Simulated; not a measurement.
# Levels of theory for the phonons of MgB2 (P6/mmm), part 2 of 2

Which level is worth its cost for the vibrations of MgB2 (P6/mmm)?

DFT PBEsol, scalar-relativistic, plane waves, PAW (the session's first sound run).

So far, highest optical mode at the zone centre (no LO-TO term) (cm⁻¹): step 4 (phonons at this level, cutoff 420 eV, level PBEsol, PAW) 692; step 6 (LDA, PAW, cell volume -3.0 %) 709; step 8 (PBE, PAW, cell volume +1.5 %) 686; step 10 (PBE+D3(BJ), PAW, cell volume -1.9 %) 701.

### Step 11. Relaxation at the next level, cutoff 500 eV, level r2SCAN, PAW

The meta-GGA r2SCAN uses the kinetic energy density and often gives cells nearer experiment than a GGA. The cell is relaxed at this level first, starting from the base cell; the level goes from PBEsol, PAW to r2SCAN, PAW, with a cutoff of 500 eV.

This step: DFT r2SCAN, scalar-relativistic, plane waves, PAW.

Input file input.yaml:

```yaml
crystal:
  lattice:
    - [3.0621348702, 0.0, 0.0]
    - [-1.5310674351, 2.6518865874, 0.0]
    - [0.0, 0.0, 3.5030699025]
  atoms:
    - { symbol: Mg, position: [0.0, 0.0, 0.0] }
    - { symbol: B, position: [0.3333333333, 0.6666666667, 0.5] }
    - { symbol: B, position: [0.6666666667, 0.3333333333, 0.5] }
kpoints:
  mp_grid: { grid: [15, 15, 12] }
hamiltonian:
  xc: r2scan
scf:
  occupations: { method: methfessel_paxton, width: 0.2 }
output:
  forces: true
  stress: true
  eigenvalues: true
relax:
  adjacent_minimum: "off"
  f_tol: 0.001
  max_steps: 60
  cell: { stress_tol: 0.01 }
```

Command:

```console
dft run input.yaml --threads 4 --pin off --max-ram 16384MiB --backend cpu --events-out ev --progress --plain --runs-dir out
```

Wall time 10 s (4 threads of Arm Neoverse V1, shared host); peak memory 0.45 GiB.

Step by step:

```
step  energy less that of the first step (eV)  largest force component (eV/Å)  pressure (GPa)  volume (Å³)
   1                                   0.0000                          0.0000            1.01        28.45
   2                                  -0.0006                          0.0000            0.33        28.59
   3                                  -0.0007                          0.0000           -0.04        28.66
   4                                  -0.0007                          0.0000            0.00        28.65
  5*                                  -0.0007                          0.0000            0.00        28.65
```

Relaxation steps marked * repeat the geometry before them on a plane-wave basis chosen anew for their cell, so energy and pressure can jump there.

Forces are held to the 24 operations that the run works with; a distortion that breaks them can't arise in this run.

```
conventional cell, symmetrised  before  after  change
                         a (Å)   3.062  3.066  +0.1 %
                         b (Å)   3.062  3.066  +0.1 %
                         c (Å)   3.503  3.519  +0.5 %
              volume (Å³/atom)    9.48   9.55  +0.7 %
```

The relaxed structure:

```cif
data_structure
_symmetry_space_group_name_H-M 'P 1'
_symmetry_Int_Tables_number 1
_cell_length_a 3.0662
_cell_length_b 3.0662
_cell_length_c 3.5189
_cell_angle_alpha 90.000
_cell_angle_beta 90.000
_cell_angle_gamma 120.000
_cell_volume 28.65
loop_
_atom_site_label
_atom_site_type_symbol
_atom_site_fract_x
_atom_site_fract_y
_atom_site_fract_z
_atom_site_occupancy
Mg1 Mg 0.00000 0.00000 0.00000 1
B2 B 0.33333 0.66667 0.50000 1
B3 B 0.66667 0.33333 0.50000 1
```

The volume is 9.55 Å³/atom, +0.7 % against the base level.

### Step 12. Phonons at this level, cutoff 500 eV, level r2SCAN, PAW

input.yaml, the sections that differ from step 11:

```yaml
crystal:
  lattice:
    - [3.066212183, 0.0, 0.0]
    - [-1.5331060915, 2.6554176439, 0.0]
    - [0.0, 0.0, 3.5188931024]
  atoms:
    - { symbol: Mg, position: [0.0, 0.0, 0.0] }
    - { symbol: B, position: [0.3333333333, 0.6666666667, 0.5] }
    - { symbol: B, position: [0.6666666667, 0.3333333333, 0.5] }
output:
  eigenvalues: true
phonons:
  method: dfpt
# kpoints, hamiltonian, scf: as in step 11
# relax: removed
```

The job ended after 90 s (4 threads; peak memory 1.4 GiB; 5.9 min of CPU time).

The highest optical mode at the zone centre (no LO-TO term) is 707.8 cm⁻¹, +16.1 cm⁻¹ against the base run, at a volume +0.7 % from the base. Acoustic zeros apart, the lowest mode solved is real, 340 cm⁻¹.

### Step 13. Side by side

Times are for 4 threads of Arm Neoverse V1, shared host. The runs compared:

```
no.            level  highest optical mode at the zone centre (no LO-TO term) (cm⁻¹)  volume per atom (Å³)  lowest optical zone-centre mode (cm⁻¹)  time  memory (GiB)
  1      PBEsol, PAW                                                           691.8                 9.482                                   339.1  15 s          0.71
  2         LDA, PAW                                                           708.6                 9.195                                   346.8  15 s          0.69
  3         PBE, PAW                                                           686.2                 9.627                                   329.7  15 s          0.71
  4  PBE+D3(BJ), PAW                                                           701.2                 9.304                                   350.4  16 s          0.70
  5      r2SCAN, PAW                                                           707.8                 9.550                                   340.0  90 s           1.4
```

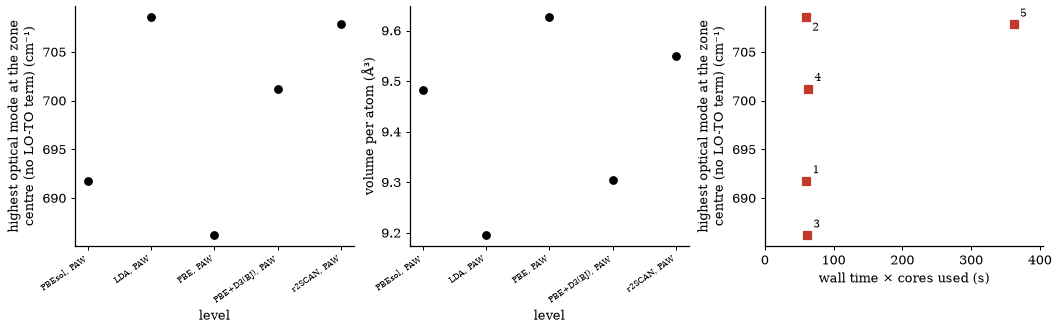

The series as plots; the last panel sets the first result against cost, with the runs numbered as in the table.

### Step 14. The ladder

All rungs together, with their cost.

Cost is the CPU time of the rung's last relaxation and its phonon run. Ladder, by row:

```
          level  volume (Å³/atom)  gap on mesh (eV)  highest optical mode at Γ (cm⁻¹)  lowest solved mode, acoustic zeros apart (cm⁻¹)  highest frequency (cm⁻¹)  zero-point energy (eV/cell)  mean ε∞  core-minutes
    PBEsol, PAW             9.482                 0                             691.8                                            339.1                         –                            –        –           1.1
       LDA, PAW             9.195                 0                             708.6                                            346.8                         –                            –        –           1.4
       PBE, PAW             9.627                 0                             686.2                                            329.7                         –                            –        –           1.5
PBE+D3(BJ), PAW             9.304                 0                             701.2                                            350.4                         –                            –        –           1.5
    r2SCAN, PAW              9.55                 0                             707.8                                              340                         –                            –        –           6.5
```

### Step 15. What came out

```
highest optical mode at the zone centre (no LO-TO term), PBEsol, PAW     : 692 cm⁻¹
highest optical mode at the zone centre (no LO-TO term), LDA, PAW        : 709 cm⁻¹
highest optical mode at the zone centre (no LO-TO term), PBE, PAW        : 686 cm⁻¹
highest optical mode at the zone centre (no LO-TO term), PBE+D3(BJ), PAW : 701 cm⁻¹
highest optical mode at the zone centre (no LO-TO term), r2SCAN, PAW     : 708 cm⁻¹
```

**Reading.** By the CPU time of the phonon run, the cheapest rung within 2 % of the dearest one (r2SCAN, PAW, 708 cm⁻¹) in this frequency is LDA, PAW (709 cm⁻¹). Cost alone does not say which rung is right; that takes a measurement or a higher method. Across the rungs the highest optical mode at the zone centre (no LO-TO term) spans 686 cm⁻¹ (PBE, PAW) to 709 cm⁻¹ (LDA, PAW), a spread of 3.2 % of the base value, while the cell spans 9.20 (LDA, PAW) to 9.63 Å³/atom (PBE, PAW). The phonon runs cost from 56 s (LDA, PAW) to 5.9 min (r2SCAN, PAW) of CPU time. The lowest optical mode at Γ spans 330 cm⁻¹ (PBE, PAW) to 350 cm⁻¹ (PBE+D3(BJ), PAW). With no gap, or one that is small against the smearing, the frequencies hang on the k mesh and the smearing, most of all near Kohn anomalies. In the phonons the program treats the change of the C6 weights of the dispersion term with coordination only in part. These are harmonic frequencies at zero temperature: anharmonic shifts, linewidths and thermal expansion are left out.

Comparison with the measured values:

| quantity | measured | PBEsol, PAW | LDA, PAW | PBE, PAW | PBE+D3(BJ), PAW | r2SCAN, PAW |
| --- | --- | --- | --- | --- | --- | --- |
| Raman mode, E2g in-plane boron … (cm⁻¹) | 605 | 590 (-2.5 %) | 596 (-1.5 %) | 569 (-5.9 %) | 600 (-0.9 %) | 573 (-5.2 %) |

Measured values from arxiv:cond-mat/0106356 (2001).

Verdict: For the Raman mode, of the levels listed nearest comes PBE+D3(BJ), PAW (-0.9 %, good agreement) and farthest PBE, PAW (-5.9 %, fair agreement). The grades are ours: good and fair within 3 and 7 % for the Raman mode. For Raman mode the calculation has a static lattice, without zero-point motion or thermal expansion.

[Logs are printed without paths, hosts, clocks, repeated set-up lines and the standing remarks that a program may print on its own settings, such as how far it seeks lower states.]

[Hosts, paths, dates, database ids (printed as entryN), source tags and the programs' standing remarks are cut or masked in the printed files.]
